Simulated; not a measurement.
**Geometry relaxation, with input and output: Ir3Cl (part 1 of 2)**

The run: geometry relaxation of Ir3Cl (slab, 4 atoms in the cell). Method and program: DFT PBE, scalar-relativistic, plane waves, PAW, PAW set soft_1, no spin polarisation.

The structure derives from an entry of the Crystallography Open Database. The input holds or restrains some coordinates. Forces given for the steps count only the free coordinates. Figures and captions count atoms from 1; the log counts them from 0 in places.

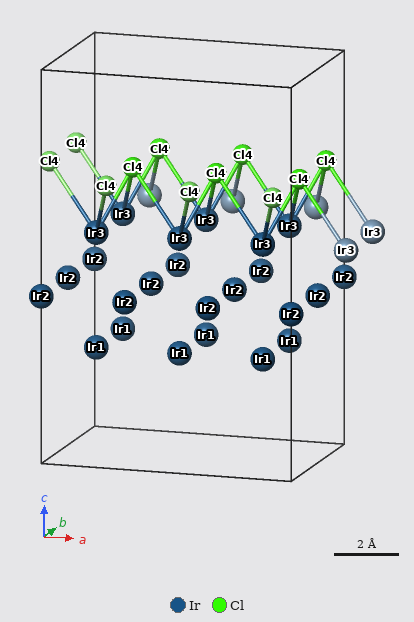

*The input geometry (ball-and-stick view of the 3 × 2 repeat of the cell, with the vacuum cut short, seen slightly off an axis; neighbours outside the cell are drawn fainter; atoms are numbered from 1 in the order of the input). An atom can appear more than once, as a periodic image.*

**Input file**
```yaml
crystal:
  lattice:
    - [2.7367600872, 0.0, 0.0]
    - [0.0, 2.7367600872, 0.0]
    - [0.0, 0.0, 19.1883373425]
  atoms:
    - { symbol: Ir, position: [0.5, 0.5, 0.2084599582] }
    - { symbol: Ir, position: [0.0, 0.0, 0.3045662601] }
    - { symbol: Ir, position: [0.5, 0.5, 0.4006776202] }
    - { symbol: Cl, position: [0.8333333333, 0.8333333333, 0.5028720916] }
basis:
  ecutwfc: 420
kpoints:
  mp_grid: { grid: [10, 10, 1] }
hamiltonian:
  xc: pbe
  pseudopotentials: { kind: paw, paw: { folder: soft_1 } }
scf:
  occupations: { method: gaussian, width: 0.1 }
output:
  forces: true
  eigenvalues: true
relax:
  adjacent_minimum: "off"
  f_tol: 0.025
  max_steps: 16
  constraints: [{ sites: [0, 1, 2] }, { sites: [3], fix: xy }]
efield:
  axis: 3
  dipole_correction: true
  ramp_width: 0.04
```

Machine: 1 thread of Arm Neoverse V2, 24 GiB of memory available, shared host.

Command:
```bash
dft run input.yaml --threads 1 --pin off --max-ram 3072MiB --backend cpu --events-out ev --progress --plain --runs-dir out
```

**Log**
```
Engine: dft, aarch64-unknown-linux-gnu
Pseudopotentials: kind: paw
Pseudopotential: Ir, paw, valence charge 17, recommended cutoff 420 eV (normal), [file]
Pseudopotential: Cl, paw, valence charge 7, recommended cutoff 420 eV (normal), [file]
Functional definition: PBE
  parameter kappa = 0.804
  parameter beta = 0.06672455060314922
  exchange = pbe_x(kappa = kappa, mu = beta*pi^2/3)
  correlation = pbe_c(beta = beta)
Crystal: 4 atoms, lattice volume = 143.718 Å³
Basis set: ecut = 420 eV, 2853 PW (Γ), exchange–correlation on 40×40×270 points (8 copies of the dense FFT grid, shifted against one another)
Bands: 35, of which v1, the nominal top of the filled ones, is band 29 counted from 1 (28 counted from 0)
Symmetry: 2 space group operations
Space group: Cm (ITA 8), of the structure as read, at distance tolerance 5.2e-5 Å
k-points: 31 of 100 (time reversal used)
Non-local potential: Ir, projectors of the file, l = 0: 3, l = 1: 2, l = 2: 2, l = 3: 1
Non-local potential: Cl, projectors of the file, l = 0: 2, l = 1: 2, l = 2: 1
PAW form: soft (Blöchl's): semilocal exchange-correlation on the pseudo side does not see the compensation charge
PAW one-centre angular grid: Ir, 590 points (default); XC on 64 Gauss nodes
PAW one-centre angular grid: Cl, 110 points (default); XC on 64 Gauss nodes
Initial density: superposition of atomic densities (neutral atoms: chi_scale 0, normalization atom)
Initial wavefunctions: pseudopotential atomic-orbital guess
Functional: x = pbe(κ = 0.804, μ = 0.2195149727645171), c = pbe(β = 0.06672455060314922)
SCF iter   1: F=—  HF=-36887.920788 eV  |F-HF|=—  |Δ(HF+E_count)|=         —  Δρ=3.08e-2  dr2=5.36e0  ethr=3.10e-3  p=-0.000 e·Å  D=-2.64e-7 V/Å  ΔV_dip=0.00 eV  dr2_dipole=1.36e0  V_vac-E_F(+/−)=6.44/6.44 eV  ⟨swp⟩=8.8  Hψ=5476  notcnv=0
efield: sawtooth ramp at fractional position 0.8357 (placed from the atoms, in the widest stretch of the axis that holds none; the zero of the levels goes with the place), width 0.0400; the density the first Hamiltonian is built on has a dipole p = -0.000 e·Å; the dipole correction subtracts the counter field D = -2.64e-7 V/Å, which shifts the + side's vacuum level by +0.00 eV against the − side's; the planar-averaged density in the ramp window peaks in size at 1.8e-6 e/Å³
preconditioner: auto → LDOS  [metal: Δε(μ)=0.005 eV  Ē_g=7.182 eV  σ=0.100 eV  W_gap=0.03  n_scr=26 (ndim 8)  ℏωp=18.1 eV  f_vac=0.533  D(μ)=3.10/eV (n_scr^D=12)  β→1.0]
SCF iter   2: F=—  HF=-36888.038729 eV  |F-HF|=—  |Δ(HF+E_count)|=   1.18e-1  Δρ=3.07e-2  dr2=4.37e0  ethr=3.10e-3  p=-0.007 e·Å  D=-9.00e-3 V/Å  ΔV_dip=0.17 eV  dr2_dipole=4.48e-1  V_vac-E_F(+/−)=5.16/4.99 eV  ⟨swp⟩=3.6  Hψ=3000  notcnv=0  defer=27
SCF iter   3: F=—  HF=-36887.408878 eV  |F-HF|=—  |Δ(HF+E_count)|=   6.30e-1  Δρ=3.24e-3  dr2=2.37e-2  ethr=3.10e-3  p=0.007 e·Å  D=8.21e-3 V/Å  ΔV_dip=-0.16 eV  dr2_dipole=8.08e-3  V_vac-E_F(+/−)=5.45/5.60 eV  ⟨swp⟩=2.5  Hψ=1995  notcnv=0  defer=27
SCF iter   4: F=—  HF=-36887.405205 eV  |F-HF|=—  |Δ(HF+E_count)|=   3.67e-3  Δρ=1.26e-3  dr2=2.73e-3  ethr=4.09e-5  p=0.001 e·Å  D=1.38e-3 V/Å  ΔV_dip=-0.03 eV  dr2_dipole=2.06e-4  V_vac-E_F(+/−)=5.45/5.47 eV  ⟨swp⟩=3.1  Hψ=2528  notcnv=0  defer=27
SCF iter   5: F=—  HF=-36887.405476 eV  |F-HF|=—  |Δ(HF+E_count)|=   2.71e-4  Δρ=4.52e-4  dr2=6.67e-4  ethr=4.71e-6  p=0.000 e·Å  D=6.14e-4 V/Å  ΔV_dip=-0.01 eV  dr2_dipole=1.69e-4  V_vac-E_F(+/−)=5.41/5.42 eV  ⟨swp⟩=2.4  Hψ=1828  notcnv=0  defer=27
SCF iter   6: F=—  HF=-36887.405423 eV  |F-HF|=—  |Δ(HF+E_count)|=   5.31e-5  Δρ=1.39e-4  dr2=1.20e-4  ethr=1.15e-6  p=-0.001 e·Å  D=-1.14e-3 V/Å  ΔV_dip=0.02 eV  dr2_dipole=5.22e-5  V_vac-E_F(+/−)=5.41/5.39 eV  ⟨swp⟩=3.1  Hψ=2051  notcnv=0  defer=27
SCF iter   7: F=-36887.405418 eV  HF=-36887.405423 eV  |F-HF|=4.98e-6  |Δ(HF+E_count)|=   1.10e-7  Δρ=5.12e-5  dr2=1.02e-5  ethr=2.69e-8  p=-0.002 e·Å  D=-1.92e-3 V/Å  ΔV_dip=0.04 eV  dr2_dipole=1.06e-7  V_vac-E_F(+/−)=5.41/5.37 eV  ⟨swp⟩=12.4  Hψ=6237  notcnv=0
SCF 1 converged in 7 iterations: F = -36887.405418 eV  dr2 = 1.02e-5
  greatest PAW one-centre occupation: 1.000 electrons in one spin orbital (limit 2), on the Ir atom at site 1 (counted from 0), in its partial waves of l = 0
relax step   1: F+E_penalty+E_count = -36887.40541801 eV  Δ(F+E_penalty+E_count) = +0.000e0 eV  max|allowed force component| = 9.180e-1 eV/Å  Δτ_max = 0.0000 Å  (7 SCF iters, dr2 threshold 1.56e-5 eV, accepted)
Initial density: handed on by an earlier stage of this run
Initial wavefunctions: those handed on with the density
iter 1 solved again at ethr=1.28e-4 eV; its pass at ethr=3.10e-3 eV (dr2=7.42e-2 eV) is discarded
SCF iter   1: F=—  HF=-36887.466847 eV  |F-HF|=—  |Δ(HF+E_count)|=         —  Δρ=3.81e-3  dr2=8.37e-2  ethr=1.28e-4  p=-0.002 e·Å  D=-1.92e-3 V/Å  ΔV_dip=0.04 eV  dr2_dipole=4.41e-2  V_vac-E_F(+/−)=5.44/5.40 eV  ⟨swp⟩=2.0  Hψ=3978  notcnv=0  defer=30
efield: sawtooth ramp at fractional position 0.8357 (handed on by an earlier solve), width 0.0400; the density the first Hamiltonian is built on has a dipole p = -0.002 e·Å; the dipole correction subtracts the counter field D = -1.92e-3 V/Å, which shifts the + side's vacuum level by +0.04 eV against the − side's; the planar-averaged density in the ramp window peaks in size at 2.4e-6 e/Å³
preconditioner: auto → LDOS  [metal: Δε(μ)=0.049 eV  Ē_g=6.944 eV  σ=0.100 eV  W_gap=0.27  n_scr=26 (ndim 8)  ℏωp=18.1 eV  f_vac=0.531  D(μ)=2.91/eV (n_scr^D=10)  β→1.0]
SCF iter   2: F=—  HF=-36887.466245 eV  |F-HF|=—  |Δ(HF+E_count)|=   6.02e-4  Δρ=2.19e-3  dr2=2.47e-2  ethr=1.28e-4  p=-0.014 e·Å  D=-1.75e-2 V/Å  ΔV_dip=0.34 eV  dr2_dipole=1.15e-2  V_vac-E_F(+/−)=5.66/5.33 eV  ⟨swp⟩=2.5  Hψ=1833  notcnv=0  defer=30
SCF iter   3: F=—  HF=-36887.463156 eV  |F-HF|=—  |Δ(HF+E_count)|=   3.09e-3  Δρ=5.65e-4  dr2=9.36e-4  ethr=4.25e-5  p=-0.007 e·Å  D=-8.98e-3 V/Å  ΔV_dip=0.17 eV  dr2_dipole=9.66e-5  V_vac-E_F(+/−)=5.52/5.34 eV  ⟨swp⟩=2.3  Hψ=1675  notcnv=0  defer=30
SCF iter   4: F=—  HF=-36887.462880 eV  |F-HF|=—  |Δ(HF+E_count)|=   2.77e-4  Δρ=1.14e-4  dr2=4.22e-5  ethr=1.61e-6  p=-0.008 e·Å  D=-1.04e-2 V/Å  ΔV_dip=0.20 eV  dr2_dipole=1.27e-5  V_vac-E_F(+/−)=5.54/5.34 eV  ⟨swp⟩=3.0  Hψ=2013  notcnv=0  defer=30
SCF iter   5: F=-36887.462881 eV  HF=-36887.462882 eV  |F-HF|=8.71e-7  |Δ(HF+E_count)|=   2.02e-6  Δρ=2.79e-5  dr2=2.15e-6  ethr=7.28e-8  p=-0.008 e·Å  D=-1.05e-2 V/Å  ΔV_dip=0.20 eV  dr2_dipole=6.14e-8  V_vac-E_F(+/−)=5.54/5.34 eV  ⟨swp⟩=12.5  Hψ=5367  notcnv=0
SCF 2 converged in 5 iterations: F = -36887.462881 eV  dr2 = 2.15e-6
relax step   2: F+E_penalty+E_count = -36887.46288076 eV  Δ(F+E_penalty+E_count) = -5.746e-2 eV  max|allowed force component| = 2.885e-1 eV/Å  Δτ_max = 0.0979 Å  (5 SCF iters, dr2 threshold 5.27e-5 eV, accepted)
SCF iter   1: F=—  HF=-36887.472248 eV  |F-HF|=—  |Δ(HF+E_count)|=         —  Δρ=1.94e-3  dr2=2.21e-2  ethr=4.24e-4  p=-0.008 e·Å  D=-1.05e-2 V/Å  ΔV_dip=0.20 eV  dr2_dipole=1.16e-2  V_vac-E_F(+/−)=5.55/5.35 eV  ⟨swp⟩=3.8  Hψ=2363  notcnv=0  defer=30
efield: sawtooth ramp at fractional position 0.8357 (handed on by an earlier solve), width 0.0400; the density the first Hamiltonian is built on has a dipole p = -0.008 e·Å; the dipole correction subtracts the counter field D = -1.05e-2 V/Å, which shifts the + side's vacuum level by +0.20 eV against the − side's; the planar-averaged density in the ramp window peaks in size at 2.0e-6 e/Å³
preconditioner: auto → LDOS  [metal: Δε(μ)=0.064 eV  Ē_g=6.892 eV  σ=0.100 eV  W_gap=0.34  n_scr=26 (ndim 8)  ℏωp=18.1 eV  f_vac=0.529  D(μ)=2.69/eV (n_scr^D=10)  β→1.0]
SCF iter   2: F=—  HF=-36887.471759 eV  |F-HF|=—  |Δ(HF+E_count)|=   4.89e-4  Δρ=1.10e-3  dr2=8.50e-3  ethr=3.81e-5  p=-0.015 e·Å  D=-1.83e-2 V/Å  ΔV_dip=0.35 eV  dr2_dipole=4.35e-3  V_vac-E_F(+/−)=5.67/5.32 eV  ⟨swp⟩=2.1  Hψ=1847  notcnv=0  defer=27
SCF iter   3: F=—  HF=-36887.470949 eV  |F-HF|=—  |Δ(HF+E_count)|=   8.10e-4  Δρ=2.42e-4  dr2=1.89e-4  ethr=1.47e-5  p=-0.011 e·Å  D=-1.39e-2 V/Å  ΔV_dip=0.27 eV  dr2_dipole=3.88e-5  V_vac-E_F(+/−)=5.59/5.32 eV  ⟨swp⟩=2.2  Hψ=1515  notcnv=0  defer=27
SCF iter   4: F=—  HF=-36887.470923 eV  |F-HF|=—  |Δ(HF+E_count)|=   2.61e-5  Δρ=4.96e-5  dr2=7.77e-6  ethr=3.26e-7  p=-0.012 e·Å  D=-1.46e-2 V/Å  ΔV_dip=0.28 eV  dr2_dipole=2.68e-6  V_vac-E_F(+/−)=5.60/5.32 eV  ⟨swp⟩=2.6  Hψ=1818  notcnv=0  defer=27
SCF iter   5: F=-36887.470924 eV  HF=-36887.470924 eV  |F-HF|=8.61e-8  |Δ(HF+E_count)|=   4.57e-7  Δρ=1.21e-5  dr2=4.22e-7  ethr=8.97e-9  p=-0.012 e·Å  D=-1.47e-2 V/Å  ΔV_dip=0.28 eV  dr2_dipole=2.88e-12  V_vac-E_F(+/−)=5.60/5.32 eV  ⟨swp⟩=13.0  Hψ=5461  notcnv=0
SCF 3 converged in 5 iterations: F = -36887.470924 eV  dr2 = 4.22e-7
relax step   3: F+E_penalty+E_count = -36887.47092375 eV  Δ(F+E_penalty+E_count) = -8.043e-3 eV  max|allowed force component| = 2.249e-2 eV/Å  Δτ_max = 0.0530 Å  (5 SCF iters, dr2 threshold 5.20e-6 eV, accepted)
iter 1 solved again at ethr=7.78e-10 eV; its pass at ethr=3.10e-3 eV (dr2=4.51e-7 eV) is discarded
SCF iter   1: F=—  HF=-36887.470901 eV  |F-HF|=—  |Δ(HF+E_count)|=         —  Δρ=1.22e-5  dr2=4.52e-7  ethr=7.78e-10  p=-0.012 e·Å  D=-1.47e-2 V/Å  ΔV_dip=0.28 eV  dr2_dipole=1.04e-9  V_vac-E_F(+/−)=5.60/5.32 eV  ⟨swp⟩=1.0  Hψ=2914  notcnv=0
efield: sawtooth ramp at fractional position 0.8357 (handed on by an earlier solve), width 0.0400; the density the first Hamiltonian is built on has a dipole p = -0.012 e·Å; the dipole correction subtracts the counter field D = -1.47e-2 V/Å, which shifts the + side's vacuum level by +0.28 eV against the − side's; the planar-averaged density in the ramp window peaks in size at 1.8e-6 e/Å³
preconditioner: auto → LDOS  [metal: Δε(μ)=0.063 eV  Ē_g=6.888 eV  σ=0.100 eV  W_gap=0.33  n_scr=26 (ndim 8)  ℏωp=18.1 eV  f_vac=0.529  D(μ)=2.70/eV (n_scr^D=10)  β→1.0]
SCF iter   2: F=—  HF=-36887.470924 eV  |F-HF|=—  |Δ(HF+E_count)|=   2.33e-5  Δρ=1.00e-5  dr2=5.23e-7  ethr=7.78e-10  p=-0.012 e·Å  D=-1.47e-2 V/Å  ΔV_dip=0.28 eV  dr2_dipole=7.02e-9  V_vac-E_F(+/−)=5.60/5.32 eV  ⟨swp⟩=2.3  Hψ=1934  notcnv=0
SCF iter   3: F=-36887.470924 eV  HF=-36887.470924 eV  |F-HF|=8.06e-8  |Δ(HF+E_count)|=   8.60e-8  Δρ=3.11e-6  dr2=7.76e-8  ethr=1.72e-10  p=-0.012 e·Å  D=-1.48e-2 V/Å  ΔV_dip=0.28 eV  dr2_dipole=1.71e-8  V_vac-E_F(+/−)=5.60/5.32 eV  ⟨swp⟩=5.4  Hψ=5298  notcnv=0
SCF 4 converged in 3 iterations: F = -36887.470924 eV  dr2 = 7.76e-8
relax step   4: F+E_penalty+E_count = -36887.47092393 eV  Δ(F+E_penalty+E_count) = -1.737e-7 eV  max|allowed force component| = 2.260e-2 eV/Å  Δτ_max = 0.0000 Å  (3 SCF iters, accepted)
```
